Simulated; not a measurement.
# C2H3N: a few dozen steps of dynamics

What does C2H3N do in its first 10 fs with a Nosé-Hoover thermostat, with the temperature set to 1000 K?

Method: r2SCAN/def2-SVP with D3(BJ) with three-body dispersion; program: unnamed code, Gaussian basis.

1 further run of the same task is left out (it didn't finish).

### 1 Structure used throughout

The structure was relaxed beforehand with PBE0-D4 in a triple-zeta def2 set.

SMILES `C1=NC1`, 6 atoms, charge 0, spin multiplicity 1.

Atoms are counted from 1 here; the program's logs count them from 0.

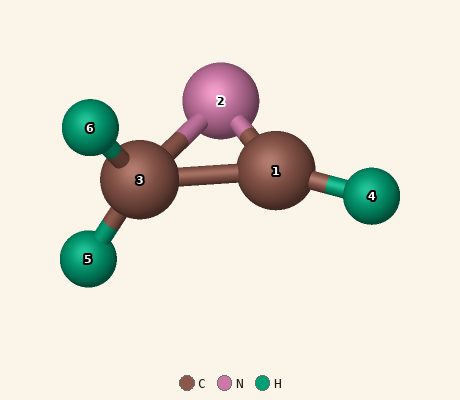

The structure; carbon brown, nitrogen pink, hydrogen teal; atoms are numbered from 1 in the order of the file.

As a file:

```
C    -0.5493   -0.5405   -0.3022
N     0.3874   -1.0595    0.3337
C     0.3743    0.4592    0.1748
H    -1.4446   -0.8409   -0.8310
H     1.1229    0.8817   -0.4891
H     0.1515    1.0362    1.0676
```

### 2 Dynamics

Input file in.yaml:

```yaml
crystal:
  periodic: [false, false, false]
  atoms:
    - {symbol: C, position_ang: [-0.549326, -0.540537, -0.302208]}
    - {symbol: N, position_ang: [0.387364, -1.059539, 0.333681]}
    - {symbol: C, position_ang: [0.374269, 0.459184, 0.174806]}
    - {symbol: H, position_ang: [-1.444628, -0.840926, -0.830995]}
    - {symbol: H, position_ang: [1.122891, 0.881685, -0.489088]}
    - {symbol: H, position_ang: [0.151528, 1.036233, 1.067605]}
basis:
  gaussian: {orbitals: def2-SVP}
hamiltonian: {xc: {name: r2SCAN}, dispersion: d3bjatm}
md: {timestep: 0.5 fs, n_steps: 20, ensemble: nvt_nose_hoover, temperature: 1000, initial_velocities: maxwell_boltzmann, seed: 714}
```

Started as:

```bash
$ dft run in.yaml --threads 2 --pin off --events-out ev --progress --plain --max-ram 4352MiB
```

Standard output:

```text
Functional definition: r2SCAN
  name "r2SCAN"
  cite "Furness, Kaplan, Ning, Perdew & Sun, J. Phys. Chem. Lett. 11, 8208 (2020) doi:10.1021/acs.jpclett.0c02405"
  cite "Furness, Kaplan, Ning, Perdew & Sun, J. Phys. Chem. Lett. 11, 9248 (2020) doi:10.1021/acs.jpclett.0c03077"
  parent r2scan
  parameter k0 = 0.174
  parameter k1 = 0.065
  parameter a1 = 4.9479
  exchange = r2scan_x(k0 = k0, k1 = k1, a1 = a1)
  correlation = r2scan_c
662 factors; their error is unknown
mean field evaluation 1: about -3601.8792 eV, gradient 3.7e1 eV
mean field evaluation 2: about -3599.3068 eV, gradient 5.0e1 eV
mean field evaluation 4: about -3605.4741 eV, gradient 2.8e0 eV
mean field evaluation 8: about -3605.4954 eV, gradient 2.8e-2 eV
mean field evaluation 16: about -3605.4492 eV, gradient 5.8e-5 eV
mean field -3605.44922944 eV, -132.4978153206 hartree, gradient 5.8e-5 eV, S^2 0.000000; 0 other end points of the search recorded, 0 dependent functions left out
the calculation of the forces begins
reference -3605.44923590 eV, -132.4978155579 hartree; 11, 11 occupied and 46, 46 virtual orbitals, 662 factors
md step     0: t =     0.00 fs  T =  1000.0 K  F+E_penalty+E_count = -3605.46807719 eV  E_kin = 0.517040 eV  conserved = -3604.95103720 eV  (25 SCF iters)
these checks for a lower state are left out or cut short: starts, cluster_reference, orbital_swaps, neighbouring_geometries, increment
662 factors; their error is unknown
mean field -3605.45187256 eV, -132.4979124537 hartree, gradient 1.5e-5 eV, S^2 0.000000; 0 other end points of the search recorded, 0 dependent functions left out
the calculation of the forces begins
reference -3605.45187907 eV, -132.4979126926 hartree; 11, 11 occupied and 46, 46 virtual orbitals, 662 factors
md step     1: t =     0.50 fs  T =  1005.1 K  F+E_penalty+E_count = -3605.47071330 eV  E_kin = 0.519671 eV  conserved = -3604.95104249 eV  (30 SCF iters)
these checks for a lower state are left out or cut short: starts, cluster_reference, orbital_swaps, neighbouring_geometries, increment
662 factors; their error is unknown
mean field -3605.42278610 eV, -132.4968435457 hartree, gradient 1.4e-5 eV, S^2 0.000000; 0 other end points of the search recorded, 0 dependent functions left out
the calculation of the forces begins
reference -3605.42279264 eV, -132.4968437863 hartree; 11, 11 occupied and 46, 46 virtual orbitals, 662 factors
md step     2: t =     1.00 fs  T =   949.8 K  F+E_penalty+E_count = -3605.44162062 eV  E_kin = 0.491078 eV  conserved = -3604.95054295 eV  (30 SCF iters)
these checks for a lower state are left out or cut short: starts, cluster_reference, orbital_swaps, neighbouring_geometries, increment
662 factors; their error is unknown
mean field evaluation 32: about -3605.4118 eV, gradient 5.3e-3 eV
mean field -3605.36931345 eV, -132.4948784622 hartree, gradient 1.4e-5 eV, S^2 0.000000; 0 other end points of the search recorded, 0 dependent functions left out
the calculation of the forces begins
reference -3605.36932004 eV, -132.4948787044 hartree; 11, 11 occupied and 46, 46 virtual orbitals, 662 factors
md step     3: t =     1.50 fs  T =   847.8 K  F+E_penalty+E_count = -3605.38814351 eV  E_kin = 0.438362 eV  conserved = -3604.94978330 eV  (31 SCF iters)
these checks for a lower state are left out or cut short: starts, cluster_reference, orbital_swaps, neighbouring_geometries, increment
662 factors; their error is unknown
mean field -3605.30310330 eV, -132.4924452842 hartree, gradient 1.4e-5 eV, S^2 0.000000; 0 other end points of the search recorded, 0 dependent functions left out
the calculation of the forces begins
reference -3605.30310993 eV, -132.4924455278 hartree; 11, 11 occupied and 46, 46 virtual orbitals, 662 factors
md step     4: t =     2.00 fs  T =   721.3 K  F+E_penalty+E_count = -3605.32193102 eV  E_kin = 0.372947 eV  conserved = -3604.94898953 eV  (31 SCF iters)
these checks for a lower state are left out or cut short: starts, cluster_reference, orbital_swaps, neighbouring_geometries, increment
662 factors; their error is unknown
mean field -3605.23658166 eV, -132.4900006589 hartree, gradient 1.3e-5 eV, S^2 0.000000; 0 other end points of the search recorded, 0 dependent functions left out
the calculation of the forces begins
reference -3605.23658831 eV, -132.4900009034 hartree; 11, 11 occupied and 46, 46 virtual orbitals, 662 factors
md step     5: t =     2.50 fs  T =   594.0 K  F+E_penalty+E_count = -3605.25540877 eV  E_kin = 0.307103 eV  conserved = -3604.94831908 eV  (31 SCF iters)
these checks for a lower state are left out or cut short: starts, cluster_reference, orbital_swaps, neighbouring_geometries, increment
662 factors; their error is unknown
mean field -3605.18037780 eV, -132.4879352051 hartree, gradient 1.3e-5 eV, S^2 0.000000; 0 other end points of the search recorded, 0 dependent functions left out
the calculation of the forces begins
reference -3605.18038447 eV, -132.4879354501 hartree; 11, 11 occupied and 46, 46 virtual orbitals, 662 factors
md step     6: t =     3.00 fs  T =   486.2 K  F+E_penalty+E_count = -3605.19920503 eV  E_kin = 0.251367 eV  conserved = -3604.94786425 eV  (31 SCF iters)
these checks for a lower state are left out or cut short: starts, cluster_reference, orbital_swaps, neighbouring_geometries, increment
662 factors; their error is unknown
mean field evaluation 64: about -3605.1418 eV, gradient 1.3e-5 eV
mean field -3605.14175015 eV, -132.4865156653 hartree, gradient 1.3e-5 eV, S^2 0.000000; 0 other end points of the search recorded, 0 dependent functions left out
the calculation of the forces begins
reference -3605.14175682 eV, -132.4865159104 hartree; 11, 11 occupied and 46, 46 virtual orbitals, 662 factors
md step     7: t =     3.50 fs  T =   411.9 K  F+E_penalty+E_count = -3605.16057720 eV  E_kin = 0.212948 eV  conserved = -3604.94767163 eV  (31 SCF iters)
these checks for a lower state are left out or cut short: starts, cluster_reference, orbital_swaps, neighbouring_geometries, increment
662 factors; their error is unknown
mean field -3605.12376480 eV, -132.4858547158 hartree, gradient 1.4e-5 eV, S^2 0.000000; 0 other end points of the search recorded, 0 dependent functions left out
the calculation of the forces begins
reference -3605.12377146 eV, -132.4858549604 hartree; 11, 11 occupied and 46, 46 virtual orbitals, 662 factors
md step     8: t =     4.00 fs  T =   376.9 K  F+E_penalty+E_count = -3605.14259097 eV  E_kin = 0.194895 eV  conserved = -3604.94775877 eV  (31 SCF iters)
these checks for a lower state are left out or cut short: starts, cluster_reference, orbital_swaps, neighbouring_geometries, increment
662 factors; their error is unknown
mean field -3605.12498869 eV, -132.4858996930 hartree, gradient 1.5e-5 eV, S^2 0.000000; 0 other end points of the search recorded, 0 dependent functions left out
the calculation of the forces begins
reference -3605.12499532 eV, -132.4858999364 hartree; 11, 11 occupied and 46, 46 virtual orbitals, 662 factors
md step     9: t =     4.50 fs  T =   378.7 K  F+E_penalty+E_count = -3605.14381392 eV  E_kin = 0.195779 eV  conserved = -3604.94812244 eV  (31 SCF iters)
these checks for a lower state are left out or cut short: starts, cluster_reference, orbital_swaps, neighbouring_geometries, increment
662 factors; their error is unknown
mean field -3605.13960720 eV, -132.4864369131 hartree, gradient 1.6e-5 eV, S^2 0.000000; 0 other end points of the search recorded, 0 dependent functions left out
the calculation of the forces begins
reference -3605.13961378 eV, -132.4864371550 hartree; 11, 11 occupied and 46, 46 virtual orbitals, 662 factors
md step    10: t =     5.00 fs  T =   405.8 K  F+E_penalty+E_count = -3605.15843261 eV  E_kin = 0.209825 eV  conserved = -3604.94872864 eV  (31 SCF iters)
these checks for a lower state are left out or cut short: starts, cluster_reference, orbital_swaps, neighbouring_geometries, increment
662 factors; their error is unknown
mean field -3605.15810222 eV, -132.4871165925 hartree, gradient 1.7e-5 eV, S^2 0.000000; 0 other end points of the search recorded, 0 dependent functions left out
the calculation of the forces begins
reference -3605.15810874 eV, -132.4871168324 hartree; 11, 11 occupied and 46, 46 virtual orbitals, 662 factors
md step    11: t =     5.50 fs  T =   440.2 K  F+E_penalty+E_count = -3605.17692995 eV  E_kin = 0.227602 eV  conserved = -3604.94949060 eV  (32 SCF iters)
these checks for a lower state are left out or cut short: starts, cluster_reference, orbital_swaps, neighbouring_geometries, increment
662 factors; their error is unknown
mean field evaluation 96: about -3605.1686 eV, gradient 3.4e-1 eV
mean field -3605.16882039 eV, -132.4875104780 hartree, gradient 1.8e-5 eV, S^2 0.000000; 0 other end points of the search recorded, 0 dependent functions left out
the calculation of the forces begins
reference -3605.16882685 eV, -132.4875107156 hartree; 11, 11 occupied and 46, 46 virtual orbitals, 662 factors
md step    12: t =     6.00 fs  T =   459.6 K  F+E_penalty+E_count = -3605.18765289 eV  E_kin = 0.237630 eV  conserved = -3604.95023635 eV  (31 SCF iters)
these checks for a lower state are left out or cut short: starts, cluster_reference, orbital_swaps, neighbouring_geometries, increment
662 factors; their error is unknown
mean field -3605.16085174 eV, -132.4872176358 hartree, gradient 1.9e-5 eV, S^2 0.000000; 0 other end points of the search recorded, 0 dependent functions left out
the calculation of the forces begins
reference -3605.16085815 eV, -132.4872178711 hartree; 11, 11 occupied and 46, 46 virtual orbitals, 662 factors
md step    13: t =     6.50 fs  T =   443.4 K  F+E_penalty+E_count = -3605.17969099 eV  E_kin = 0.229268 eV  conserved = -3604.95069444 eV  (31 SCF iters)
these checks for a lower state are left out or cut short: starts, cluster_reference, orbital_swaps, neighbouring_geometries, increment
662 factors; their error is unknown
mean field -3605.12829519 eV, -132.4860212043 hartree, gradient 1.9e-5 eV, S^2 0.000000; 0 other end points of the search recorded, 0 dependent functions left out
the calculation of the forces begins
reference -3605.12830153 eV, -132.4860214375 hartree; 11, 11 occupied and 46, 46 virtual orbitals, 662 factors
md step    14: t =     7.00 fs  T =   380.9 K  F+E_penalty+E_count = -3605.14714213 eV  E_kin = 0.196919 eV  conserved = -3604.95055269 eV  (31 SCF iters)
these checks for a lower state are left out or cut short: starts, cluster_reference, orbital_swaps, neighbouring_geometries, increment
662 factors; their error is unknown
mean field -3605.07486789 eV, -132.4840577875 hartree, gradient 2.0e-5 eV, S^2 0.000000; 0 other end points of the search recorded, 0 dependent functions left out
the calculation of the forces begins
reference -3605.07487418 eV, -132.4840580188 hartree; 11, 11 occupied and 46, 46 virtual orbitals, 662 factors
md step    15: t =     7.50 fs  T =   279.4 K  F+E_penalty+E_count = -3605.09372227 eV  E_kin = 0.144471 eV  conserved = -3604.94963325 eV  (31 SCF iters)
these checks for a lower state are left out or cut short: starts, cluster_reference, orbital_swaps, neighbouring_geometries, increment
662 factors; their error is unknown
mean field evaluation 128: about -3605.0161 eV, gradient 2.0e-5 eV
mean field -3605.01610107 eV, -132.4818981466 hartree, gradient 2.0e-5 eV, S^2 0.000000; 0 other end points of the search recorded, 0 dependent functions left out
the calculation of the forces begins
reference -3605.01610733 eV, -132.4818983765 hartree; 11, 11 occupied and 46, 46 virtual orbitals, 662 factors
662 factors; their error is unknown
mean field -3605.01610107 eV, -132.4818981466 hartree, gradient 2.0e-5 eV, S^2 0.000000; 1 other end points of the search recorded, 0 dependent functions left out
the calculation of the forces begins
reference -3605.01610733 eV, -132.4818983765 hartree; 11, 11 occupied and 46, 46 virtual orbitals, 662 factors
md step    16: t =     8.00 fs  T =   168.7 K  F+E_penalty+E_count = -3605.03496149 eV  E_kin = 0.087227 eV  conserved = -3604.94815497 eV  (46 SCF iters)
these checks for a lower state are left out or cut short: starts, cluster_reference, orbital_swaps, neighbouring_geometries, increment
662 factors; their error is unknown
mean field -3604.97543992 eV, -132.4804038769 hartree, gradient 2.0e-5 eV, S^2 0.000000; 0 other end points of the search recorded, 0 dependent functions left out
the calculation of the forces begins
reference -3604.97544615 eV, -132.4804041060 hartree; 11, 11 occupied and 46, 46 virtual orbitals, 662 factors
md step    17: t =     8.50 fs  T =    92.7 K  F+E_penalty+E_count = -3604.99430411 eV  E_kin = 0.047926 eV  conserved = -3604.94682455 eV  (31 SCF iters)
these checks for a lower state are left out or cut short: starts, cluster_reference, orbital_swaps, neighbouring_geometries, increment
662 factors; their error is unknown
mean field evaluation 160: about -3605.0136 eV, gradient 4.7e-1 eV
mean field -3604.97338916 eV, -132.4803285129 hartree, gradient 2.0e-5 eV, S^2 0.000000; 0 other end points of the search recorded, 0 dependent functions left out
the calculation of the forces begins
reference -3604.97339539 eV, -132.4803287417 hartree; 11, 11 occupied and 46, 46 virtual orbitals, 662 factors
md step    18: t =     9.00 fs  T =    89.5 K  F+E_penalty+E_count = -3604.99225431 eV  E_kin = 0.046259 eV  conserved = -3604.94646243 eV  (31 SCF iters)
these checks for a lower state are left out or cut short: starts, cluster_reference, orbital_swaps, neighbouring_geometries, increment
662 factors; their error is unknown
mean field -3605.01543789 eV, -132.4818737751 hartree, gradient 2.0e-5 eV, S^2 0.000000; 0 other end points of the search recorded, 0 dependent functions left out
the calculation of the forces begins
reference -3605.01544412 eV, -132.4818740043 hartree; 11, 11 occupied and 46, 46 virtual orbitals, 662 factors
md step    19: t =     9.50 fs  T =   169.2 K  F+E_penalty+E_count = -3605.03430101 eV  E_kin = 0.087458 eV  conserved = -3604.94734159 eV  (31 SCF iters)
these checks for a lower state are left out or cut short: starts, cluster_reference, orbital_swaps, neighbouring_geometries, increment
662 factors; their error is unknown
mean field -3605.08812082 eV, -132.4845448236 hartree, gradient 1.9e-5 eV, S^2 0.000000; 0 other end points of the search recorded, 0 dependent functions left out
the calculation of the forces begins
reference -3605.08812708 eV, -132.4845450538 hartree; 11, 11 occupied and 46, 46 virtual orbitals, 662 factors
662 factors; their error is unknown
mean field evaluation 192: about -3605.1216 eV, gradient 1.7e0 eV
mean field -3605.08812082 eV, -132.4845448236 hartree, gradient 1.9e-5 eV, S^2 0.000000; 1 other end points of the search recorded, 0 dependent functions left out
the calculation of the forces begins
reference -3605.08812708 eV, -132.4845450538 hartree; 11, 11 occupied and 46, 46 virtual orbitals, 662 factors
md step    20: t =    10.00 fs  T =   306.8 K  F+E_penalty+E_count = -3605.10697915 eV  E_kin = 0.158605 eV  conserved = -3604.94893677 eV  (46 SCF iters)
Total energy: -3605.10698542 eV, -132.4852380847 hartree
Atom 0 at    -0.544464    -0.553580    -0.310918 Å, force     1.580482     1.058339     0.866278 eV/Å
Atom 1 at     0.380543    -1.099454     0.358297 Å, force    -0.216005     0.894235    -1.259745 eV/Å
Atom 2 at     0.389109     0.505129     0.142520 Å, force    -1.714886    -3.009549    -0.123417 eV/Å
Atom 3 at    -1.513588    -0.721983    -0.759800 Å, force    -0.339656    -0.506394    -0.315486 eV/Å
Atom 4 at     1.081875     1.079589    -0.416679 Å, force     1.136321     0.026273    -1.130744 eV/Å
Atom 5 at     0.121529     0.881983     1.070440 Å, force    -0.446256     1.537096     1.963114 eV/Å
Dipole moment:    -0.308888     0.280928    -0.204804 e Å
```

Wall time 23 s (2 threads of Arm Neoverse V1, shared host).

### 3 The trajectory

Step by step, with energies from the first frame:

| time (fs) | T (K) | potential (meV) | conserved (meV) | C3–H6 (Å) |
| --- | --- | --- | --- | --- |
| 0.0 | 1000 | 0.0 | 0.00 | 1.086 |
| 0.5 | 1005 | -2.6 | -0.01 | 1.108 |
| 1.0 | 950 | 26.5 | 0.49 | 1.130 |
| 1.5 | 848 | 79.9 | 1.25 | 1.151 |
| 2.0 | 721 | 146.1 | 2.05 | 1.167 |
| 2.5 | 594 | 212.7 | 2.72 | 1.180 |
| 3.0 | 486 | 268.9 | 3.17 | 1.187 |
| 3.5 | 412 | 307.5 | 3.37 | 1.189 |
| 4.0 | 377 | 325.5 | 3.28 | 1.185 |
| 4.5 | 379 | 324.3 | 2.92 | 1.175 |
| 5.0 | 406 | 309.6 | 2.31 | 1.160 |
| 5.5 | 440 | 291.1 | 1.55 | 1.140 |
| 6.0 | 460 | 280.4 | 0.80 | 1.118 |
| 6.5 | 443 | 288.4 | 0.34 | 1.093 |
| 7.0 | 381 | 320.9 | 0.48 | 1.068 |
| 7.5 | 279 | 374.4 | 1.40 | 1.046 |
| 8.0 | 169 | 433.1 | 2.88 | 1.029 |
| 8.5 | 93 | 473.8 | 4.21 | 1.018 |
| 9.0 | 89 | 475.8 | 4.57 | 1.016 |
| 9.5 | 169 | 433.8 | 3.69 | 1.022 |
| 10.0 | 307 | 361.1 | 2.10 | 1.037 |

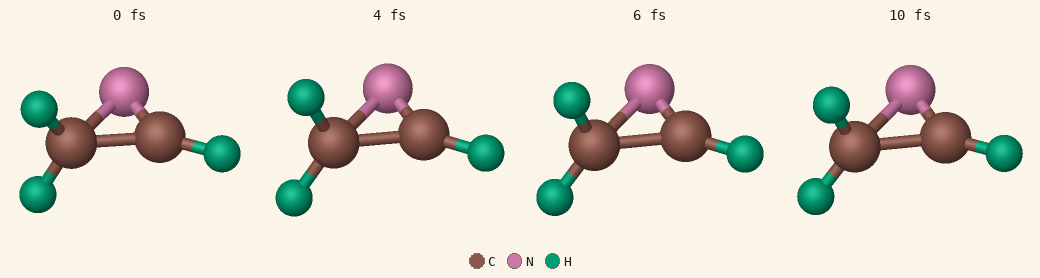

Four frames; sticks are those of the first frame.

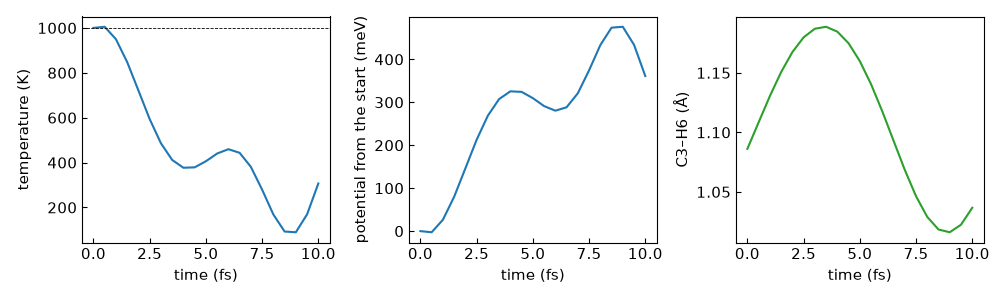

Temperature (the set value dashed), potential energy and the bond that swings most.

Positions (Å) and forces (eV/Å) at 10.0 fs:

```xyz
6

C    -0.544   -0.554   -0.311    1.580    1.058    0.866
N     0.381   -1.099    0.358   -0.216    0.894   -1.260
C     0.389    0.505    0.143   -1.715   -3.010   -0.123
H    -1.514   -0.722   -0.760   -0.340   -0.506   -0.315
H     1.082    1.080   -0.417    1.136    0.026   -1.131
H     0.122    0.882    1.070   -0.446    1.537    1.963
```

### 4 Results

```
                              quantity                         value
                                length            20 steps of 0.5 fs
     temperature, first and last frame                   1000, 307 K
              temperature, second half  mean 294 K, from 89 to 460 K
                swing of the potential                       478 meV
largest change of the conserved energy                      4.57 meV
                        range of C3–H6              1.016 to 1.189 Å
```

**Reading.** The temperature starts at 1000 K and ranges from 89 to 1005 K; in so small a system it swings widely. The conserved energy moves by 4.57 meV, 1.0 % of the potential's swing, so the step is short enough for this stretch. C3–H6 swings most, by 0.17 Å; no bond breaks. A run of 10 fs gives no averages.
